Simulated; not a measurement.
# CH₃Cl₂GaS: single points with varied inputs

How do the results and run time of CH₃Cl₂GaS respond when the settings are drawn wide?

Computed with an electronic-structure code, Gaussian basis. Level: the settings change from run to run.

### Step 1. The molecule

The geometry comes from an earlier relaxation with PBE0-D4 in a triple-zeta def2 set; it is a stationary point, not always the lowest conformer.

SMILES `C[S][Ga]([Cl])[Cl]`, 8 atoms, charge 0, spin multiplicity 1.

Atoms are counted from 1 here; the program's logs count them from 0.

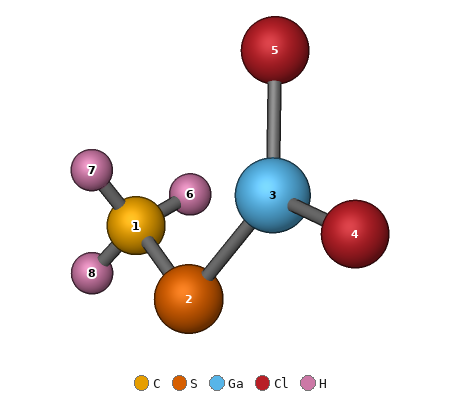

The geometry (carbon amber, sulfur orange, gallium blue, chlorine red, hydrogen pink); atoms are numbered from 1 in the order of the file.

### Step 2. B2PLYP/cc-pVTZ

This run has atoms shaken by 0.08 Å.

in.yaml

```yaml
crystal:
  periodic: [false, false, false]
  atoms:
    - {symbol: C, position_ang: [-0.274058, -0.141393, 1.402878]}
    - {symbol: S, position_ang: [0.510229, -1.274808, 0.112059]}
    - {symbol: Ga, position_ang: [0.328523, 0.140723, -1.729917]}
    - {symbol: Cl, position_ang: [1.059001, -0.773583, -3.600364]}
    - {symbol: Cl, position_ang: [-0.756538, 1.881023, -1.549444]}
    - {symbol: H, position_ang: [-1.316587, 0.047668, 1.307348]}
    - {symbol: H, position_ang: [0.373079, 0.889803, 1.541355]}
    - {symbol: H, position_ang: [-0.095952, -0.564209, 2.391750]}
basis:
  gaussian: {orbitals: cc-pVTZ}
hamiltonian: {xc: {name: B2PLYP}}
```

The run is started by

```sh
dft run in.yaml --threads 4 --pin off --events-out ev --progress --plain --max-ram 10444MiB
```

The program printed:

```text
Functional definition: B2PLYP
  name "B2PLYP"
  cite "Grimme, J. Chem. Phys. 124, 034108 (2006) doi:10.1063/1.2148954"
  cite "Becke, Phys. Rev. A 38, 3098 (1988) doi:10.1103/PhysRevA.38.3098"
  cite "Lee, Yang & Parr, Phys. Rev. B 37, 785 (1988) doi:10.1103/PhysRevB.37.785"
  parameter a = 0.53
  parameter c = 0.27
  exchange = (1 - a)*b88_x + a*exact_x
  correlation = (1 - c)*lyp_c + c*(mp2_os + mp2_ss)
1293 factors; integrals over basis functions are off by at most 1.1e-3 eV
mean field evaluation 1: about -89318.3938 eV, gradient 3.4e1 eV
mean field evaluation 2: about -89318.4838 eV, gradient 3.5e1 eV
mean field evaluation 4: about -89321.3091 eV, gradient 3.0e0 eV
mean field evaluation 8: about -89321.3353 eV, gradient 2.8e-1 eV
mean field evaluation 16: about -89321.3354 eV, gradient 9.7e-5 eV
mean field -89321.33544927 eV, -3282.4985335851 hartree, gradient 3.7e-6 eV, S^2 0.000000; 0 other end points of the search recorded, 0 dependent functions left out
25 core orbitals not correlated: weight in the atoms' cores, before any rotation towards them, 1.000 or more for the frozen orbitals, at most 0.000 for the correlated occupied ones
reference -89321.33562989 eV, -3282.4985402228 hartree; 20, 20 occupied and 172, 172 virtual orbitals, 1293 factors
second order -29.26490749 eV of doubles, -0.00000000 eV of singles
Total energy: -89329.23715492 eV, -3282.7889159115 hartree
```

It took 7 s on 4 threads of Arm Neoverse V1, shared host; peak memory 0.6 GiB.

### Step 3. r2SCANh/aug-cc-pVDZ

Options: charge -1, multiplicity 2, atoms shaken by 0.03 Å, D3(BJ) with three-body dispersion.

in.yaml

```yaml
crystal:
  periodic: [false, false, false]
  atoms:
    - {symbol: C, position_ang: [-0.208610, -0.122859, 1.423704]}
    - {symbol: S, position_ang: [0.527529, -1.196153, 0.150078]}
    - {symbol: Ga, position_ang: [0.340219, -0.056373, -1.594883]}
    - {symbol: Cl, position_ang: [1.042378, -0.780062, -3.491446]}
    - {symbol: Cl, position_ang: [-0.642132, 1.829058, -1.558970]}
    - {symbol: H, position_ang: [-1.235412, 0.079184, 1.221871]}
    - {symbol: H, position_ang: [0.384524, 0.806527, 1.478033]}
    - {symbol: H, position_ang: [-0.082235, -0.603542, 2.389686]}
basis:
  gaussian: {orbitals: aug-cc-pVDZ}
total_charge: -1
magnetization: {spin_polarized: true, initial_magnetization: 1}
hamiltonian: {xc: {name: r2SCANh}, dispersion: d3bjatm}
output: {forces: true}
```

The command is unchanged.

The program printed, cut to the lines that bear on the results:

```text
Functional definition: r2SCANh
  name "r2SCANh"
  cite "Bursch, Neugebauer, Ehlert & Grimme, J. Chem. Phys. 156, 134105 (2022) doi:10.1063/5.0086040"
  cite "Furness, Kaplan, Ning, Perdew & Sun, J. Phys. Chem. Lett. 11, 8208 (2020) doi:10.1021/acs.jpclett.0c02405"
  cite "Furness, Kaplan, Ning, Perdew & Sun, J. Phys. Chem. Lett. 11, 9248 (2020) doi:10.1021/acs.jpclett.0c03077"
  parent r2scan
[...]
1711 factors; integrals over basis functions are off by at most 1.0e-3 eV
[...]
mean field -89344.74873308 eV, -3283.3589558950 hartree, gradient 1.6e-6 eV, S^2 0.753275; 10 other end points of the search recorded, 0 dependent functions left out
[...]
reference -89344.74877317 eV, -3283.3589573683 hartree; 46, 45 occupied and 121, 122 virtual orbitals, 1711 factors
Total energy: -89344.82512428 eV, -3283.3617632196 hartree
Atom 0 at    -0.208610    -0.122859     1.423704 Å, force     1.353322     0.465299     0.109115 eV/Å
Atom 1 at     0.527529    -1.196153     0.150078 Å, force    -0.073611    -2.406939     2.101300 eV/Å
Atom 2 at     0.340219    -0.056373    -1.594883 Å, force     1.387679     1.227720    -0.730892 eV/Å
Atom 3 at     1.042378    -0.780062    -3.491446 Å, force     0.107375    -0.802943    -1.290753 eV/Å
Atom 4 at    -0.642132     1.829058    -1.558970 Å, force    -1.402610     1.564900    -0.036289 eV/Å
Atom 5 at    -1.235412     0.079184     1.221871 Å, force    -0.978476     0.235455    -0.140267 eV/Å
Atom 6 at     0.384524     0.806527     1.478033 Å, force    -0.270254     0.068350    -0.139143 eV/Å
Atom 7 at    -0.082235    -0.603542     2.389686 Å, force    -0.123425    -0.351842     0.126929 eV/Å
Dipole moment:    -0.374403    -0.217269     0.057557 e Å
```

It took 63 s on 4 threads of Arm Neoverse V1, shared host; peak memory 0.98 GiB.

Largest force 3.196 eV/Å, ⟨S²⟩ 0.753.

### Step 4. B97/def2-TZVPD

Options: multiplicity 3, restricted open-shell orbitals, a grid of angular degree 23.

in.yaml

```yaml
crystal:
  periodic: [false, false, false]
  atoms:
    - {symbol: C, position_ang: [-0.199056, -0.105006, 1.426123]}
    - {symbol: S, position_ang: [0.544437, -1.218502, 0.192595]}
    - {symbol: Ga, position_ang: [0.309024, -0.055133, -1.621595]}
    - {symbol: Cl, position_ang: [0.982345, -0.784033, -3.498854]}
    - {symbol: Cl, position_ang: [-0.611513, 1.868397, -1.573215]}
    - {symbol: H, position_ang: [-1.248522, 0.081969, 1.208871]}
    - {symbol: H, position_ang: [0.341455, 0.837250, 1.485621]}
    - {symbol: H, position_ang: [-0.118171, -0.624943, 2.380455]}
basis:
  gaussian: {orbitals: def2-TZVPD, final_grid: {core_spheres: 8, valence_spheres: 7, degree: 23}}
magnetization: {spin_polarized: false, initial_magnetization: 2}
hamiltonian: {xc: {name: B97}}
output: {forces: true}
```

Same command.

The program printed, cut to the lines that bear on the results:

```text
Functional definition: B97
  name "B97"
  cite "Becke, J. Chem. Phys. 107, 8554 (1997) doi:10.1063/1.475007"
[...]
      + integral(e_c_pw_opposite_spin*poly(b97_u_opposite, cos0, cos1, cos2))
1634 factors; their error is unknown
[...]
mean field -89338.03489419 eV, -3283.1122268665 hartree, gradient 4.0e-6 eV, S^2 2.000000; 12 other end points of the search recorded, 0 dependent functions left out
[...]
reference -89338.03497926 eV, -3283.1122299927 hartree; 46, 44 occupied and 210, 212 virtual orbitals, 1634 factors
Total energy: -89338.03497926 eV, -3283.1122299927 hartree
Atom 0 at    -0.199056    -0.105006     1.426123 Å, force     0.253792    -0.646562     0.312944 eV/Å
Atom 1 at     0.544437    -1.218502     0.192595 Å, force     0.534957    -2.643949     4.137821 eV/Å
Atom 2 at     0.309024    -0.055133    -1.621595 Å, force    -0.420643     1.751568    -2.393893 eV/Å
Atom 3 at     0.982345    -0.784033    -3.498854 Å, force     0.628018    -0.797845    -1.418443 eV/Å
Atom 4 at    -0.611513     1.868397    -1.573215 Å, force    -0.932552     1.948491     0.063211 eV/Å
Atom 5 at    -1.248522     0.081969     1.208871 Å, force    -0.199801     0.109330    -0.369692 eV/Å
Atom 6 at     0.341455     0.837250     1.485621 Å, force     0.137617     0.269521    -0.311144 eV/Å
Atom 7 at    -0.118171    -0.624943     2.380455 Å, force    -0.001388     0.009446    -0.020805 eV/Å
Dipole moment:    -0.024323    -0.386547     1.194264 e Å
```

Run time: 1.7 min. Hardware: 4 threads of Arm Neoverse V1, shared host; peak memory 1.9 GiB.

Largest force 4.939 eV/Å, dipole 6.03 D.

### Step 5. B3LYP5/cc-pVTZ-DK

This run has a grid of angular degree 47.

in.yaml: that of step 4 with these lines changed.

```diff
@@ -12,5 +12,4 @@
 basis:
-  gaussian: {orbitals: def2-TZVPD, final_grid: {core_spheres: 8, valence_spheres: 7, degree: 23}}
-magnetization: {spin_polarized: false, initial_magnetization: 2}
-hamiltonian: {xc: {name: B97}}
+  gaussian: {orbitals: cc-pVTZ-DK, final_grid: {core_spheres: 20, valence_spheres: 16, degree: 47}}
+hamiltonian: {xc: {name: B3LYP5}}
 output: {forces: true}
```

The command is unchanged.

The program printed, cut to the lines that bear on the results:

```text
Functional definition: B3LYP5
  name "B3LYP5"
  cite "Stephens, Devlin, Chabalowski & Frisch, J. Phys. Chem. 98, 11623 (1994) doi:10.1021/j100096a001"
  cite "Becke, Phys. Rev. A 38, 3098 (1988) doi:10.1103/PhysRevA.38.3098"
  cite "Lee, Yang & Parr, Phys. Rev. B 37, 785 (1988) doi:10.1103/PhysRevB.37.785"
  cite "Vosko, Wilk & Nusair, Can. J. Phys. 58, 1200 (1980) doi:10.1139/p80-159"
[...]
1620 factors; their error is unknown
[...]
mean field -89968.97199100 eV, -3306.2987375097 hartree, gradient 1.3e-5 eV, S^2 0.000000; 0 other end points of the search recorded, 0 dependent functions left out
[...]
reference -89968.97226059 eV, -3306.2987474170 hartree; 45, 45 occupied and 172, 172 virtual orbitals, 1620 factors
Total energy: -89968.97226059 eV, -3306.2987474170 hartree
Relativity: scalar
Atom 0 at    -0.199056    -0.105006     1.426123 Å, force    -0.186081     0.260108     0.358039 eV/Å
Atom 1 at     0.544437    -1.218502     0.192595 Å, force     0.191341    -0.365034    -0.103600 eV/Å
Atom 2 at     0.309024    -0.055133    -1.621595 Å, force     0.021404    -0.059883     0.041845 eV/Å
Atom 3 at     0.982345    -0.784033    -3.498854 Å, force     0.096191    -0.102882    -0.272233 eV/Å
Atom 4 at    -0.611513     1.868397    -1.573215 Å, force    -0.134619     0.292039    -0.022864 eV/Å
Atom 5 at    -1.248522     0.081969     1.208871 Å, force     0.066335    -0.004787     0.031470 eV/Å
Atom 6 at     0.341455     0.837250     1.485621 Å, force    -0.044220    -0.057573     0.011902 eV/Å
Atom 7 at    -0.118171    -0.624943     2.380455 Å, force    -0.010351     0.038012    -0.044559 eV/Å
Dipole moment:    -0.093210     0.007220     0.513965 e Å
```

Wall time 9 s (4 threads of Arm Neoverse V1, shared host); peak memory 0.83 GiB.

Largest force 0.480 eV/Å, dipole 2.51 D.

### Step 6. RPA/aug-pcseg-2

This run has charge -1, multiplicity 2, a point charge of 1.00 e beside it.

in.yaml: that of step 5 with these lines changed.

```diff
@@ -12,4 +12,6 @@
 basis:
-  gaussian: {orbitals: cc-pVTZ-DK, final_grid: {core_spheres: 20, valence_spheres: 16, degree: 47}}
-hamiltonian: {xc: {name: B3LYP5}}
-output: {forces: true}
+  gaussian: {orbitals: aug-pcseg-2, point_charges: [{charge: 1.00, position_ang: [4.290, 0.952, 0.914]}]}
+total_charge: -1
+magnetization: {spin_polarized: true, initial_magnetization: 1}
+hamiltonian: {xc: {name: HF}}
+correlation: {method: rpa}
```

Same command.

The program printed, cut to the lines that bear on the results:

```text
Functional definition: HF
  name "HF"
  cite "Fock, Z. Phys. 61, 126 (1930) doi:10.1007/BF01340294"
  parent pbe
[...]
2057 factors; integrals over basis functions are off by at most 8.5e-4 eV
[...]
a density is far from that of the atoms, so the factors are made again for it
2252 factors; integrals over basis functions are off by at most 9.0e-4 eV
[...]
mean field -89249.24830552 eV, -3279.8493799145 hartree, gradient 2.1e-6 eV, S^2 0.750082; 1 other end points of the search recorded, 0 dependent functions left out
25 core orbitals not correlated: weight in the atoms' cores, before any rotation towards them, 1.000 or more for the frozen orbitals, at most 0.000 for the correlated occupied ones
reference -89249.24830552 eV, -3279.8493799145 hartree; 21, 20 occupied and 278, 279 virtual orbitals, 2252 factors
Total energy: -89276.89523632 eV, -3280.8653858818 hartree
```

Run time: 51 s. Hardware: 4 threads of Arm Neoverse V1, shared host; peak memory 1.7 GiB.

⟨S²⟩ 0.750.

### Step 7. SVWN5/6-31G

Options: atoms shaken by 0.08 Å, the search for lower states set to off.

in.yaml

```yaml
crystal:
  periodic: [false, false, false]
  atoms:
    - {symbol: C, position_ang: [-0.348184, -0.066134, 1.418933]}
    - {symbol: S, position_ang: [0.549945, -1.195913, 0.249629]}
    - {symbol: Ga, position_ang: [0.326399, -0.136347, -1.675585]}
    - {symbol: Cl, position_ang: [0.825420, -0.846312, -3.521109]}
    - {symbol: Cl, position_ang: [-0.687891, 2.015805, -1.509058]}
    - {symbol: H, position_ang: [-1.263395, 0.034503, 1.220334]}
    - {symbol: H, position_ang: [0.264461, 0.766028, 1.543708]}
    - {symbol: H, position_ang: [-0.093009, -0.664985, 2.400665]}
basis:
  gaussian: {orbitals: 6-31G}
hamiltonian: {xc: {name: SVWN5}}
scf: {lower_state_search: off}
```

Launched as before.

The program printed, cut to the lines that bear on the results:

```text
Functional definition: SVWN5
  name "SVWN5"
  cite "Dirac, Proc. Camb. Phil. Soc. 26, 376 (1930) doi:10.1017/S0305004100016108"
  cite "Slater, Phys. Rev. 81, 385 (1951) doi:10.1103/PhysRev.81.385"
  cite "Vosko, Wilk & Nusair, Can. J. Phys. 58, 1200 (1980) doi:10.1139/p80-159"
[...]
901 factors; integrals over basis functions are off by at most 2.4e-4 eV
[...]
mean field -89124.47318775 eV, -3275.2639789120 hartree, gradient 3.0e-6 eV, S^2 0.000000; 0 other end points of the search recorded, 0 dependent functions left out
reference -89124.47322959 eV, -3275.2639804498 hartree; 45, 45 occupied and 38, 38 virtual orbitals, 901 factors
Total energy: -89124.47322959 eV, -3275.2639804498 hartree
Checks for a lower state left out: stability, starts, cluster_reference, orbital_swaps, neighbouring_geometries, increment
```

Wall time 0.65 s (4 threads of Arm Neoverse V1, shared host).

### Step 8. CAM-B3LYP/def2-TZVPD

This run has a grid of angular degree 47, D4 dispersion.

in.yaml

```yaml
crystal:
  periodic: [false, false, false]
  atoms:
    - {symbol: C, position_ang: [-0.199056, -0.105006, 1.426123]}
    - {symbol: S, position_ang: [0.544437, -1.218502, 0.192595]}
    - {symbol: Ga, position_ang: [0.309024, -0.055133, -1.621595]}
    - {symbol: Cl, position_ang: [0.982345, -0.784033, -3.498854]}
    - {symbol: Cl, position_ang: [-0.611513, 1.868397, -1.573215]}
    - {symbol: H, position_ang: [-1.248522, 0.081969, 1.208871]}
    - {symbol: H, position_ang: [0.341455, 0.837250, 1.485621]}
    - {symbol: H, position_ang: [-0.118171, -0.624943, 2.380455]}
basis:
  gaussian: {orbitals: def2-TZVPD, final_grid: {core_spheres: 20, valence_spheres: 16, degree: 47}}
hamiltonian: {xc: {name: CAM-B3LYP}, dispersion: d4}
```

Launched as before.

The program printed, cut to the lines that bear on the results:

```text
Functional definition: CAM-B3LYP
  name "CAM-B3LYP"
  cite "Yanai, Tew & Handy, Chem. Phys. Lett. 393, 51 (2004) doi:10.1016/j.cplett.2004.06.011"
  cite "Iikura, Tsuneda, Yanai & Hirao, J. Chem. Phys. 115, 3540 (2001) doi:10.1063/1.1383587"
  cite "Becke, Phys. Rev. A 38, 3098 (1988) doi:10.1103/PhysRevA.38.3098"
  cite "Lee, Yang & Parr, Phys. Rev. B 37, 785 (1988) doi:10.1103/PhysRevB.37.785"
  cite "Vosko, Wilk & Nusair, Can. J. Phys. 58, 1200 (1980) doi:10.1139/p80-159"
[...]
  # Exact exchange under (alpha + beta erf(omega r))/r, Becke's under what is left of 1/r.
[...]
1625 factors; their error is unknown
487 factors; integrals over basis functions are off by at most 5.2e-5 eV
[...]
mean field -89353.96348108 eV, -3283.6975916381 hartree, gradient 2.0e-5 eV, S^2 0.000000; 0 other end points of the search recorded, 0 dependent functions left out
reference -89353.96363821 eV, -3283.6975974122 hartree; 45, 45 occupied and 211, 211 virtual orbitals, 1625 factors
Total energy: -89354.20439012 eV, -3283.7064448818 hartree
```

Run time: 12 s. Hardware: 4 threads of Arm Neoverse V1, shared host; peak memory 1 GiB.

### Step 9. rPW86-PBE/def2-mTZVPP

Options: D3(BJ) dispersion.

in.yaml: that of step 8 with these lines changed.

```diff
@@ -12,3 +12,4 @@
 basis:
-  gaussian: {orbitals: def2-TZVPD, final_grid: {core_spheres: 20, valence_spheres: 16, degree: 47}}
-hamiltonian: {xc: {name: CAM-B3LYP}, dispersion: d4}
+  gaussian: {orbitals: def2-mTZVPP}
+hamiltonian: {xc: {name: rPW86-PBE}, dispersion: d3bj}
+output: {forces: true}
```

Launched as before.

The program printed, cut to the lines that bear on the results:

```text
Functional definition: rPW86-PBE
  name "rPW86-PBE"
  cite "Murray, Lee & Langreth, J. Chem. Theory Comput. 5, 2754 (2009) doi:10.1021/ct900365q"
  cite "Perdew, Burke & Ernzerhof, Phys. Rev. Lett. 77, 3865 (1996) doi:10.1103/PhysRevLett.77.3865"
  parent pbe
[...]
1505 factors; their error is unknown
[...]
mean field -89404.17535688 eV, -3285.5428440389 hartree, gradient 2.8e-5 eV, S^2 0.000000; 0 other end points of the search recorded, 0 dependent functions left out
[...]
reference -89404.17546404 eV, -3285.5428479769 hartree; 45, 45 occupied and 106, 106 virtual orbitals, 1505 factors
Total energy: -89404.41869063 eV, -3285.5517863892 hartree
Atom 0 at    -0.199056    -0.105006     1.426123 Å, force    -0.209671     0.304284     0.373080 eV/Å
Atom 1 at     0.544437    -1.218502     0.192595 Å, force     0.354351    -0.732970    -0.037395 eV/Å
Atom 2 at     0.309024    -0.055133    -1.621595 Å, force     0.026161    -0.093451     0.105210 eV/Å
Atom 3 at     0.982345    -0.784033    -3.498854 Å, force     0.230459    -0.255037    -0.628035 eV/Å
Atom 4 at    -0.611513     1.868397    -1.573215 Å, force    -0.309056     0.644041     0.020337 eV/Å
Atom 5 at    -1.248522     0.081969     1.208871 Å, force    -0.159042     0.043191    -0.012613 eV/Å
Atom 6 at     0.341455     0.837250     1.485621 Å, force     0.065237     0.149490     0.026097 eV/Å
Atom 7 at    -0.118171    -0.624943     2.380455 Å, force     0.001561    -0.059548     0.153318 eV/Å
Dipole moment:    -0.095499     0.011385     0.515800 e Å
```

Run time: 4.8 s. Hardware: 4 threads of Arm Neoverse V1, shared host.

Largest force 0.815 eV/Å, dipole 2.52 D.

### Step 10. rPW86-PBE/def2-TZVPP

Set apart from the defaults: atoms shaken by 0.15 Å, D3(BJ) with three-body dispersion, the search for lower states set to full.

in.yaml

```yaml
crystal:
  periodic: [false, false, false]
  atoms:
    - {symbol: C, position_ang: [-0.126934, -0.093603, 1.310921]}
    - {symbol: S, position_ang: [0.402241, -1.088326, 0.165238]}
    - {symbol: Ga, position_ang: [0.342243, -0.010962, -1.491355]}
    - {symbol: Cl, position_ang: [0.922907, -0.627656, -3.288386]}
    - {symbol: Cl, position_ang: [-0.492640, 1.864022, -1.664725]}
    - {symbol: H, position_ang: [-1.112146, 0.084132, 1.037616]}
    - {symbol: H, position_ang: [0.215054, 0.830662, 1.416160]}
    - {symbol: H, position_ang: [-0.243072, -0.515528, 2.347146]}
basis:
  gaussian: {orbitals: def2-TZVPP}
hamiltonian: {xc: {name: rPW86-PBE}, dispersion: d3bjatm}
scf: {lower_state_search: full}
```

Same command.

The program printed:

```text
Functional definition: rPW86-PBE
  name "rPW86-PBE"
  cite "Murray, Lee & Langreth, J. Chem. Theory Comput. 5, 2754 (2009) doi:10.1021/ct900365q"
  cite "Perdew, Burke & Ernzerhof, Phys. Rev. Lett. 77, 3865 (1996) doi:10.1103/PhysRevLett.77.3865"
  parent pbe
  exchange = rpw86_x
  correlation = pbe_c
1597 factors; their error is unknown
mean field evaluation 1: about -89391.8242 eV, gradient 7.7e1 eV
mean field evaluation 2: about -89370.9832 eV, gradient 1.2e2 eV
mean field evaluation 4: about -89402.4754 eV, gradient 9.0e0 eV
mean field evaluation 8: about -89402.6447 eV, gradient 2.3e-1 eV
mean field evaluation 16: about -89402.6072 eV, gradient 5.5e-4 eV
mean field -89402.60724700 eV, -3285.4852170636 hartree, gradient 3.5e-5 eV, S^2 0.000000; 0 other end points of the search recorded, 0 dependent functions left out
reference -89402.60735542 eV, -3285.4852210480 hartree; 45, 45 occupied and 202, 202 virtual orbitals, 1597 factors
Total energy: -89402.86468992 eV, -3285.4946779164 hartree
```

Run time: 7.5 s. Hardware: 4 threads of Arm Neoverse V1, shared host.

### Step 11. The runs in one table

```
                level  charge  multiplicity               geometry  functions  energy (eV)     time
       B2PLYP/cc-pVTZ       0             1                 shaken        217   -89329.237      7 s
  r2SCANh/aug-cc-pVDZ      -1             2                 shaken        167   -89344.825     63 s
       B97/def2-TZVPD       0             3                relaxed        256   -89338.035  1.7 min
    B3LYP5/cc-pVTZ-DK       0             1                relaxed        217   -89968.972      9 s
      RPA/aug-pcseg-2      -1             2  relaxed, point charge        324   -89276.895     51 s
          SVWN5/6-31G       0             1                 shaken         83   -89124.473   0.65 s
 CAM-B3LYP/def2-TZVPD       0             1                relaxed        256   -89354.204     12 s
rPW86-PBE/def2-mTZVPP       0             1                relaxed        151   -89404.419    4.8 s
 rPW86-PBE/def2-TZVPP       0             1                 shaken        247   -89402.865    7.5 s
```

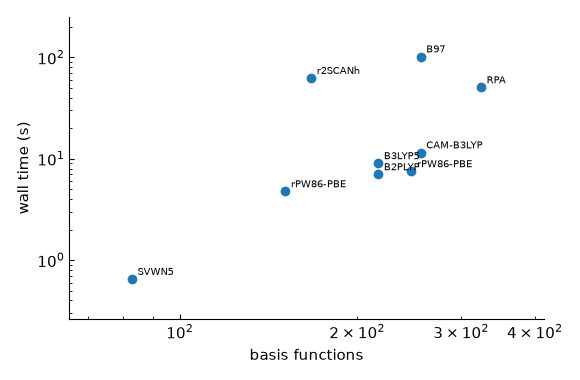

Wall time against the number of basis functions (shared host).

### Step 12. Summary of results

```
                                         quantity                    value
                                             runs                        9
                                         quickest      SVWN5/6-31G, 0.65 s
                                          slowest  B97/def2-TZVPD, 1.7 min
spread of total energies, same state and geometry                 614.8 eV
                  dipole, same state and geometry           2.51 to 2.52 D
```

What this shows: Run time spans a factor of 157, from SVWN5/6-31G to B97/def2-TZVPD. The jobs differ in tasks and options as well as level. The totals spread over 615 eV; they can't be compared across methods or bases. Some of these runs are scalar-relativistic and others not, which shifts the totals of all-electron atoms past neon by eV; core potentials, where a basis has them, take the core out of the total altogether. At the PBE0-D4/def2-TZVP geometry and in the same state, runs without warnings or point charges leave forces up to 0.81 eV/Å (rPW86-PBE/def2-mTZVPP).
